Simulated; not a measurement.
## EuAgSb: single-point calculation

- system: EuAgSb (P6₃/mmc, 6 atoms in the cell)
- method: DFT PBEsol, scalar-relativistic, plane waves, PAW, spin-polarised

The structure derives from an entry of the Crystallography Open Database. Figures and captions count atoms from 1; the log counts them from 0 in places.

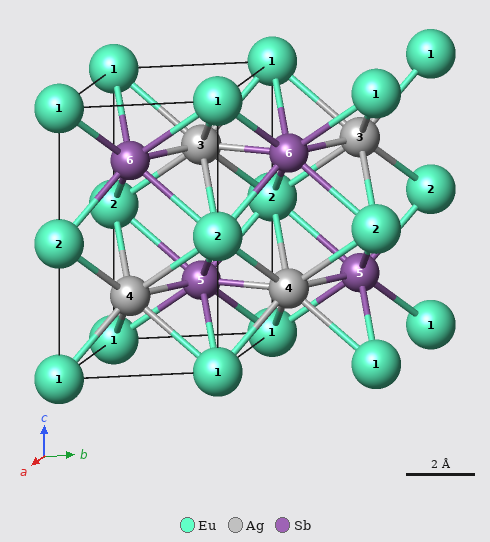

The input geometry (ball-and-stick view of the cell of the calculation, repeated 1 × 2 × 1, seen slightly off an axis; atoms are numbered from 1 in the order of the input). An atom can appear more than once, as a periodic image.

The input
```yaml
crystal:
  lattice:
    - [4.77079704, 0.0, 0.0]
    - [-2.38539852, 4.13163144, 0.0]
    - [0.0, 0.0, 8.31051835]
  atoms:
    - { symbol: Eu, position: [0.0, 0.0, 0.0], spin: 7.0 }
    - { symbol: Eu, position: [0.0, 0.0, 0.5], spin: 7.0 }
    - { symbol: Ag, position: [0.3333333333, 0.6666666667, 0.75] }
    - { symbol: Ag, position: [0.6666666667, 0.3333333333, 0.25] }
    - { symbol: Sb, position: [0.3333333333, 0.6666666667, 0.25] }
    - { symbol: Sb, position: [0.6666666667, 0.3333333333, 0.75] }
basis:
  ecutwfc: 420
kpoints:
  mp_grid: { grid: [6, 6, 2] }
hamiltonian:
  xc: pbesol
scf:
  occupations: { method: gaussian, width: 0.1 }
  lower_state_search: "off"
output:
  forces: true
  stress: true
  eigenvalues: true
  populations: true
  hubbard: { sites: [{ species: Eu, l: f }] }
magnetization:
  spin_polarized: true
```

Launch command:
```bash
dft run input.yaml --threads 8 --pin off --max-ram 14336MiB --backend cpu --events-out ev --progress --plain --runs-dir out
```

What the program printed
```
Eu: projections on atomic orbitals take those of the free atom [Kr 4d10] 4f7 5s2 5p6 5d0 6s2, of charge +0.00 (hamiltonian.pseudopotentials.projection_atoms); the dataset's partial waves leave at most 1.0e-3 of an orbital's norm unspanned inside its sphere
Engine: dft, aarch64-unknown-linux-gnu
Pseudopotentials: kind: paw
Pseudopotential: Eu, paw, valence charge 17, recommended cutoff 420 eV (normal), Eu.paw
Pseudopotential: Ag, paw, valence charge 19, recommended cutoff 420 eV (normal), Ag.paw
Pseudopotential: Sb, paw, valence charge 15, recommended cutoff 420 eV (normal), Sb.paw
Functional definition: PBEsol
  exchange = pbesol_x
  correlation = pbesol_c
Crystal: 6 atoms, lattice volume = 163.810 Å³
Basis set: ecut = 420 eV, 3141 PW (Γ), exchange–correlation on 64×64×120 points (8 copies of the dense FFT grid, shifted against one another)
Bands: 70, of which v1, the nominal top of the filled ones, is band 51 counted from 1 (50 counted from 0)
Symmetry: 24 space group operations
Space group: P63/mmc (ITA 194), of the structure as read, at distance tolerance 5.5e-5 Å
Magnetic group: BNS 194.263 (UNI 1493), of the structure as read, at distance tolerance 5.5e-5 Å
k-points: 14 of 72
Non-local potential: Eu, projectors of the file, l = 0: 3, l = 1: 2, l = 2: 2, l = 3: 3
Non-local potential: Ag, projectors of the file, l = 0: 3, l = 1: 2, l = 2: 2, l = 3: 1
Non-local potential: Sb, projectors of the file, l = 0: 2, l = 1: 2, l = 2: 2, l = 3: 2
PAW form: soft (Blöchl's): semilocal exchange-correlation on the pseudo side does not see the compensation charge
PAW frozen core: Eu, regenerated for the run's functional, and the local potential with it (the file was generated under x = pbe(κ = 0.804, μ = 0.2195149727645171), c = pbe(β = 0.06672455060314922))
PAW frozen core: Ag, regenerated for the run's functional, and the local potential with it (the file was generated under x = pbe(κ = 0.804, μ = 0.2195149727645171), c = pbe(β = 0.06672455060314922))
PAW frozen core: Sb, regenerated for the run's functional, and the local potential with it (the file was generated under x = pbe(κ = 0.804, μ = 0.2195149727645171), c = pbe(β = 0.06672455060314922))
PAW one-centre angular grid: Eu, 590 points (default); XC on 64 Gauss nodes
PAW one-centre angular grid: Ag, 590 points (default); XC on 64 Gauss nodes
PAW one-centre angular grid: Sb, 590 points (default); XC on 64 Gauss nodes
Initial density: superposition of atomic densities (chi_scale 0.1, normalization cell)
Starting moments: Σ|m| = 14 μB on 2 of 6 sites
Initial wavefunctions: pseudopotential atomic-orbital guess
Functional: x = pbesol(κ = 0.804, μ = 0.12345679012345678), c = pbesol(β = 0.046)
SCF iter   1: F=—  HF=-45191.971971 eV  |F-HF|=—  |Δ(HF+E_count)|=         —  Δρ=2.30e-1 (↑2.30e-1 ↓1.69e-1)  dr2=1.51e1  dr2_m=5.83e1  M=14.173 μB ∫|m|=14.893 μB  β_m=1.00  ethr=3.10e-3  ⟨swp⟩=5.9  Hψ=6745  notcnv=0
preconditioner: auto → Resta (q_TF=auto, 2.521 Å⁻¹)  ε∞=7.9  [insulator: Δε(μ)=0.122 eV  Ē_g=8.712 eV  σ=0.100 eV  W_gap=0.56  n_scr=36 (ndim 8)  ℏωp=22.8 eV  f_vac=0.000  D(μ)=1.04/eV (n_scr^D=2)  ε∞_Penn≈7.9]
spin=Collinear: Resta preconditioning applied to the charge; magnetization (m = ρ↑ − ρ↓) channel mixes plain (no charge-response kernel on spin).
SCF iter   2: F=—  HF=-45175.846044 eV  |F-HF|=—  |Δ(HF+E_count)|=    1.61e1  Δρ=3.67e-2 (↑3.67e-2 ↓2.25e-2)  dr2=1.53e0  dr2_m=1.10e0  M=14.056 μB ∫|m|=14.458 μB  β_m=1.00  ethr=3.10e-3  ⟨swp⟩=3.5  Hψ=4828  notcnv=0  defer=179
SCF iter   3: F=—  HF=-45183.851940 eV  |F-HF|=—  |Δ(HF+E_count)|=    8.01e0  Δρ=8.58e-3 (↑8.58e-3 ↓7.08e-3)  dr2=3.10e-1  dr2_m=1.84e-2  M=14.041 μB ∫|m|=14.300 μB  β_m=1.00  ethr=1.50e-3  ⟨swp⟩=3.1  Hψ=3706  notcnv=0  defer=179
SCF iter   4: F=—  HF=-45188.257593 eV  |F-HF|=—  |Δ(HF+E_count)|=    4.41e0  Δρ=1.19e-2 (↑1.19e-2 ↓3.76e-3)  dr2=1.85e-1  dr2_m=7.19e-2  M=13.930 μB ∫|m|=14.162 μB  β_m=0.30  ethr=3.04e-4  ⟨swp⟩=3.2  Hψ=3713  notcnv=0  defer=179
SCF iter   5: F=—  HF=-45191.422498 eV  |F-HF|=—  |Δ(HF+E_count)|=    3.16e0  Δρ=4.86e-3 (↑4.86e-3 ↓4.28e-3)  dr2=1.09e-1  dr2_m=4.00e-3  M=14.050 μB ∫|m|=14.291 μB  β_m=1.00  ethr=1.81e-4  ⟨swp⟩=2.1  Hψ=3632  notcnv=0  defer=175
SCF iter   6: F=—  HF=-45192.902986 eV  |F-HF|=—  |Δ(HF+E_count)|=    1.48e0  Δρ=3.50e-3 (↑3.50e-3 ↓2.47e-3)  dr2=4.52e-2  dr2_m=1.54e-3  M=14.040 μB ∫|m|=14.262 μB  β_m=1.00  ethr=1.06e-4  ⟨swp⟩=2.7  Hψ=2998  notcnv=0  defer=175
SCF iter   7: F=—  HF=-45193.559669 eV  |F-HF|=—  |Δ(HF+E_count)|=   6.57e-1  Δρ=1.96e-2 (↑1.96e-2 ↓8.12e-4)  dr2=5.60e-1  dr2_m=1.52e-1  M=13.878 μB ∫|m|=14.068 μB  β_m=0.30  ethr=4.43e-5  ⟨swp⟩=3.6  Hψ=4142  notcnv=0  defer=178
SCF iter   8: F=—  HF=-45193.739638 eV  |F-HF|=—  |Δ(HF+E_count)|=   1.80e-1  Δρ=3.05e-3 (↑3.05e-3 ↓1.25e-3)  dr2=2.71e-2  dr2_m=1.80e-3  M=13.974 μB ∫|m|=14.193 μB  β_m=1.00  ethr=4.43e-5  ⟨swp⟩=2.6  Hψ=3228  notcnv=0  defer=179
SCF iter   9: F=—  HF=-45193.862382 eV  |F-HF|=—  |Δ(HF+E_count)|=   1.23e-1  Δρ=1.54e-3 (↑1.04e-3 ↓1.54e-3)  dr2=5.94e-4  dr2_m=2.47e-3  M=14.007 μB ∫|m|=14.233 μB  β_m=1.00  ethr=2.66e-5  ⟨swp⟩=2.1  Hψ=2921  notcnv=0  defer=177
SCF iter  10: F=—  HF=-45193.905648 eV  |F-HF|=—  |Δ(HF+E_count)|=   4.33e-2  Δρ=1.32e-3 (↑1.32e-3 ↓1.52e-4)  dr2=2.12e-3  dr2_m=7.71e-4  M=14.021 μB ∫|m|=14.248 μB  β_m=1.00  ethr=5.82e-7  ⟨swp⟩=2.0  Hψ=2999  notcnv=0  defer=177
SCF iter  11: F=—  HF=-45193.937481 eV  |F-HF|=—  |Δ(HF+E_count)|=   3.18e-2  Δρ=7.34e-4 (↑7.34e-4 ↓1.56e-4)  dr2=5.48e-4  dr2_m=2.91e-4  M=14.007 μB ∫|m|=14.230 μB  β_m=0.30  ethr=5.82e-7  ⟨swp⟩=2.4  Hψ=3274  notcnv=0  defer=177
Mixer restart at iter 11: flushing history
spin-set hold released at iteration 11 (site moments contracting): the magnetisation degrees of freedom join the quasi-Newton model from the next iteration; the mixer history was flushed
SCF iter  12: F=—  HF=-45193.954479 eV  |F-HF|=—  |Δ(HF+E_count)|=   1.70e-2  Δρ=7.24e-4 (↑7.24e-4 ↓2.33e-4)  dr2=1.26e-3  dr2_m=1.23e-4  M=14.019 μB ∫|m|=14.243 μB  β_m=0.65  ethr=5.37e-7  ⟨swp⟩=2.0  Hψ=3016  notcnv=0  defer=177
SCF iter  13: F=—  HF=-45193.979272 eV  |F-HF|=—  |Δ(HF+E_count)|=   2.48e-2  Δρ=7.56e-3 (↑7.56e-3 ↓3.67e-4)  dr2=8.50e-2  dr2_m=2.24e-2  M=13.954 μB ∫|m|=14.170 μB  β_m=0.43  ethr=5.37e-7  ⟨swp⟩=3.4  Hψ=3970  notcnv=0  defer=177  recentre
SCF iter  14: F=—  HF=-45193.971494 eV  |F-HF|=—  |Δ(HF+E_count)|=   7.78e-3  Δρ=2.32e-4 (↑2.32e-4 ↓1.68e-4)  dr2=5.43e-6  dr2_m=5.98e-5  M=14.012 μB ∫|m|=14.234 μB  β_m=0.64  ethr=5.37e-7  ⟨swp⟩=2.9  Hψ=3805  notcnv=0  defer=180
SCF iter  15: F=—  HF=-45193.971618 eV  |F-HF|=—  |Δ(HF+E_count)|=   1.24e-4  Δρ=3.09e-4 (↑3.09e-4 ↓5.88e-5)  dr2=9.79e-5  dr2_m=4.98e-5  M=14.011 μB ∫|m|=14.232 μB  β_m=0.64  ethr=5.32e-9  ⟨swp⟩=2.1  Hψ=3123  notcnv=0  defer=180
SCF iter  16: F=—  HF=-45193.971612 eV  |F-HF|=—  |Δ(HF+E_count)|=   6.24e-6  Δρ=4.99e-5 (↑4.99e-5 ↓4.09e-6)  dr2=4.35e-6  dr2_m=8.24e-7  M=14.012 μB ∫|m|=14.234 μB  β_m=0.77  ethr=5.32e-9  ⟨swp⟩=2.0  Hψ=2554  notcnv=0  defer=180
SCF iter  17: F=-45193.971611 eV  HF=-45193.971611 eV  |F-HF|=9.64e-8  |Δ(HF+E_count)|=   4.29e-7  Δρ=5.03e-6 (↑5.03e-6 ↓1.94e-6)  dr2=8.25e-8  dr2_m=4.66e-9  M=14.013 μB ∫|m|=14.234 μB  ethr=9.80e-11  ⟨swp⟩=11.9  Hψ=10620  notcnv=0
SCF 1 converged in 17 iterations: F = -45193.971611 eV  dr2 = 8.25e-8
  greatest PAW one-centre occupation: 1.001 electrons in one spin orbital (limit 2), on the Ag atom at site 3 (counted from 0), in its partial waves of l = 0
```

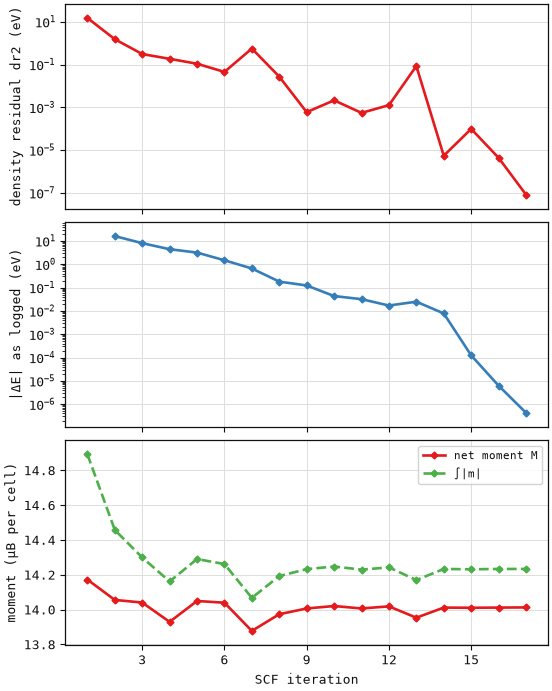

Convergence of the self-consistent field: density residual dr2, size of the energy change and magnetic moment against the SCF iteration. The residual falls unevenly and jumps up by a factor of two or more 5 times on the way down. The net moment goes from 14.2 to 14.0 μB per cell.

```
SCF converged after 17 iterations
Magnetization: 14.0126 μB (58.0063 up, 43.9937 down)
Absolute magnetization: 14.2433 μB (∫|ρ↑−ρ↓|, with the PAW one-centre terms)
Spin contamination: 0.0366 ħ² per cell (⟨S²⟩ above its minimum at these occupations)
Per-site moments (μB) at R_I (Å): [(6.857192254224158, 1.4231775787165222), (6.857192254224162, 1.423177578716522), (0.003915003421470517, 1.1361986450291959), (0.003915003421471262, 1.1361986450291959), (-0.03646721567527714, 1.1361986450291959), (-0.03646721567527684, 1.1361986450291959)]
Free energy (F): -45193.971611 eV
Harris-Foulkes:  -45193.971611 eV  (|F-HF|=9.64e-8)
Internal energy: -45193.959639 eV  (E = F + TS)
E sigma→0 (E₀):  -45193.965625 eV
Entropy (-TS):   -0.011973 eV (-1.995 meV/atom)
Fermi energy:    12.063270 eV
--- Per-component energies (eV) ---
  E_band       = -947.440364
  E_kinetic    = 2174.116525
  E_local      = -12721.555945  (includes V_loc(G=0)·N_el)
  E_nonlocal   = 1847.058508
  E_hartree    = 5542.890649
  E_xc         = -994.620253
  E_vxc        = -1067.385158  (∫ρ·V_xc dr)
  E_paw        = -29246.944745  (= ΣΔE_a)
  E_vpaw       = -2265.465164  (= ΣTr[D̂ρ^β])
  E_aug_tail   = 0.000586  (compensation charges beyond the density's cutoff)
  E_ewald      = -11797.387818
  E_core_change = 2.482854  (= ΣΔE_core)
  E_smearing   = -0.011973  (= −TS)
  E_closure    = -0.000000  (closes the sum)
  Σ components = -45193.971611   (vs F -45193.971611, Δ=0.00e0)
--- Forces (eV/Å), atoms counted from 1 ---
  atom   1  Eu    -0.00000000     0.00000000    -0.00000000
  atom   2  Eu    -0.00000000     0.00000000     0.00000000
  atom   3  Ag     0.00000000     0.00000000     0.00000000
  atom   4  Ag     0.00000000    -0.00000000     0.00000000
  atom   5  Sb     0.00000000     0.00000000     0.00000000
  atom   6  Sb     0.00000000    -0.00000000     0.00000000
  max |Σ_I F_I| component: 3.70e-17 eV/Å
--- Stress (GPa, compression-positive) ---
       -3.190785       0.000000       0.000000
       -0.000000      -3.190785      -0.000000
        0.000000       0.000000      -3.094738
  P = ⅓ Tr σ = -3.1588 GPa (-31.588 kbar)
--- Band table (eV; the first three rows and the last of 28) ---
  k-point 0 ↑: bands = ["-80.4588", "-80.4588", "-43.9828", "-43.9828", "-43.9828", "-43.9828", "-43.9158", "-43.9157", "-29.3387", "-29.3336", "-16.6074", "-16.6074", "-16.6071", "-16.6071", "-16.5529", "-16.5529", "-16.5527", "-16.5527", "-16.5370", "-16.5367", "-8.2491", "-8.0900", "-8.0900", "-8.0871", "-8.0737", "-8.0737", "1.7183", "2.3780", "6.2627", "6.2627", "6.4025", "6.4025", "6.9871", "6.9871", "7.0489", "7.1428", "7.1428", "7.4934", "7.8137", "10.8886", "10.8886", "11.0193", "11.4137", "11.4137", "11.5684", "11.7589", "11.7589", "11.7613", "11.7748", "11.8233", "11.8233", "11.8381", "11.8381", "11.8452", "11.8473", "12.0873", "12.2471", "12.6970", "12.6970", "12.7053", "12.8209", "12.9917", "12.9917", "13.8835", "13.8835", "15.3455", "15.3455", "15.8738", "15.8738", "16.2767"]
  k-point 1 ↑: bands = ["-80.4588", "-80.4588", "-43.9828", "-43.9828", "-43.9828", "-43.9828", "-43.9158", "-43.9158", "-29.3362", "-29.3362", "-16.6072", "-16.6072", "-16.6072", "-16.6072", "-16.5528", "-16.5528", "-16.5528", "-16.5528", "-16.5368", "-16.5368", "-8.1692", "-8.1692", "-8.0818", "-8.0818", "-8.0818", "-8.0818", "2.0279", "2.0279", "6.3325", "6.3325", "6.3325", "6.3325", "7.0614", "7.0614", "7.0614", "7.0614", "7.0850", "7.0850", "9.3601", "9.3601", "11.1981", "11.1981", "11.1981", "11.1981", "11.6698", "11.6698", "11.7890", "11.7890", "11.7890", "11.7890", "11.7932", "11.7932", "11.8462", "11.8462", "12.0023", "12.0023", "12.0023", "12.0023", "12.6268", "12.6268", "13.6887", "13.6887", "13.6887", "13.6887", "14.6209", "14.6209", "15.4466", "15.4466", "15.4466", "15.4466"]
  k-point 2 ↑: bands = ["-80.4588", "-80.4588", "-43.9829", "-43.9829", "-43.9828", "-43.9828", "-43.9158", "-43.9157", "-29.3384", "-29.3334", "-16.6078", "-16.6077", "-16.6073", "-16.6071", "-16.5532", "-16.5532", "-16.5526", "-16.5525", "-16.5366", "-16.5363", "-8.2434", "-8.1061", "-8.0934", "-8.0866", "-8.0849", "-8.0765", "1.9069", "2.4210", "6.3355", "6.3472", "6.3675", "6.4878", "6.9648", "6.9764", "7.0022", "7.0860", "7.1323", "7.4845", "8.3061", "9.7006", "10.1874", "10.6908", "10.9215", "10.9379", "11.7060", "11.7600", "11.7803", "11.7838", "11.7931", "11.8118", "11.8242", "11.8304", "11.8335", "11.8409", "11.8532", "11.8968", "11.9671", "12.0664", "12.2628", "12.9879", "13.6216", "13.9346", "14.1230", "14.2764", "14.8449", "15.1471", "15.3458", "15.3993", "15.5512", "16.3144"]
  k-point 13 ↓: bands = ["-80.4593", "-80.4593", "-43.9839", "-43.9839", "-43.9838", "-43.9838", "-43.9160", "-43.9160", "-26.2670", "-26.2670", "-16.6164", "-16.6164", "-16.6160", "-16.6160", "-16.5634", "-16.5634", "-16.5632", "-16.5632", "-16.5459", "-16.5459", "-5.8648", "-5.8648", "-5.8467", "-5.8467", "-5.8461", "-5.8461", "2.6651", "2.6651", "6.6999", "6.6999", "6.8648", "6.8648", "6.9276", "6.9276", "7.0459", "7.0459", "7.3806", "7.3806", "7.9768", "7.9768", "8.8343", "8.8343", "10.8414", "10.8414", "12.8581", "12.8581", "15.1191", "15.1191", "15.1767", "15.1767", "16.0758", "16.0758", "16.1760", "16.1760", "16.2794", "16.2794", "16.4285", "16.4285", "16.4674", "16.4674", "16.5488", "16.5488", "16.5597", "16.5597", "16.6586", "16.6586", "16.8662", "16.8662", "17.3299", "17.3299"]
--- Löwdin populations: 6 sites ---
  site symbol       q [e]    m [muB]
     0     Eu     17.0389     7.0719
     1     Eu     17.0389     7.0719
     2     Ag     18.4531     0.0037
     3     Ag     18.4531     0.0037
     4     Sb     15.3618    -0.0862
     5     Sb     15.3618    -0.0862
  spilling = 0.002867 (of n_electrons = 102.000000)
--- Occupation matrices: 2 shells (Löwdin-built; ε = 2.00e-2, provisional) ---
  Eu0 f_4F: site group D3d (-3m)
  Eu0 f_4F up     Tr n = 6.8640  λ = 0.959 0.976 0.976 0.982 0.988 0.988 0.993  [7× z3 0.14 Eu(0.57)]
  Eu0 f_4F dn     Tr n = 0.0238  λ = 0.001 0.002 0.003 0.003 0.004 0.005 0.005  [7× z3 0.14 Eu(0.57)]
  Eu1 f_4F: site group D3d (-3m)
  Eu1 f_4F up     Tr n = 6.8640  λ = 0.959 0.976 0.976 0.982 0.988 0.988 0.993  [7× z3 0.14 Eu(0.57)]
  Eu1 f_4F dn     Tr n = 0.0238  λ = 0.001 0.002 0.003 0.003 0.004 0.005 0.005  [7× z3 0.14 Eu(0.57)]
  Tr n, λ and their labels are of the run-group-symmetrised matrices; stabiliser: 24 of 48 elements of G0×{1,Θ} (closed), max defect 4.7e-15 at τ = 4.2e-3
```

File populations.tsv
```
# site	symbol	l	j	q_up	q_dn
# orbitals = lowdin
# n_electrons = 102.000000
# spilling = 0.002867
# projection_atom_Eu: [Kr 4d10] 4f7 5s2 5p6 5d0 6s2
0	Eu	0_5S	-	0.984133	0.987256
0	Eu	0_6S	-	0.253874	0.223438
0	Eu	1_5P	-	2.994955	2.991601
0	Eu	2_5D	-	0.958406	0.757351
0	Eu	3_4F	-	6.864045	0.023842
1	Eu	0_5S	-	0.984133	0.987256
1	Eu	0_6S	-	0.253874	0.223438
1	Eu	1_5P	-	2.994955	2.991601
1	Eu	2_5D	-	0.958406	0.757351
1	Eu	3_4F	-	6.864045	0.023842
2	Ag	0_4S	-	0.990415	0.990161
2	Ag	0_5S	-	0.347618	0.342989
2	Ag	1_4P	-	2.996249	2.995840
2	Ag	2_4D	-	4.894103	4.895725
3	Ag	0_4S	-	0.990415	0.990161
3	Ag	0_5S	-	0.347618	0.342989
3	Ag	1_4P	-	2.996249	2.995840
3	Ag	2_4D	-	4.894103	4.895725
4	Sb	0_5S	-	0.759536	0.764547
4	Sb	1_5P	-	1.880803	1.962392
4	Sb	2_4D	-	4.997434	4.997051
5	Sb	0_5S	-	0.759536	0.764547
5	Sb	1_5P	-	1.880803	1.962392
5	Sb	2_4D	-	4.997434	4.997051
```

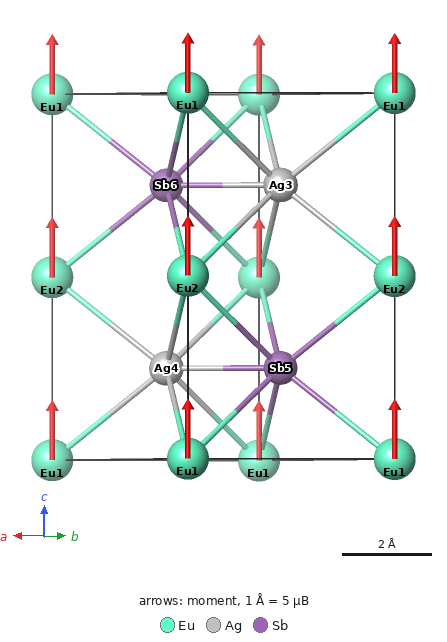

Magnetic moments of the sites as red arrows (ball-and-stick view of the cell of the calculation, seen at an oblique angle; atoms are numbered from 1 in the order of the input); small moments hardly show. The run is collinear, so the axis drawn is arbitrary. Site moments: Eu1, Eu2 (6.86 μB). They are counted near the atoms and needn't add up to the moment of the cell.

Results in brief

```tsv
quantity	value
outcome	converged
space group (tolerance 0.01 Å)	P6₃/mmc (194)
electrons treated	102
free energy	−45193.9716 eV
Fermi energy	12.063 eV
gap on the k-point mesh	none (metallic)
net moment of the cell	14.01 μB
integrated absolute moment	14.24 μB
pressure	−3.16 GPa
largest force (length of the vector)	under 0.001 eV/Å
hardware	8 threads of Arm Neoverse V2, 24 GiB of memory available, shared host
wall time	5.3 s (CPU time 38 s)
peak memory	0.94 GiB
```

Remarks

The electronic state found may not be the lowest one.
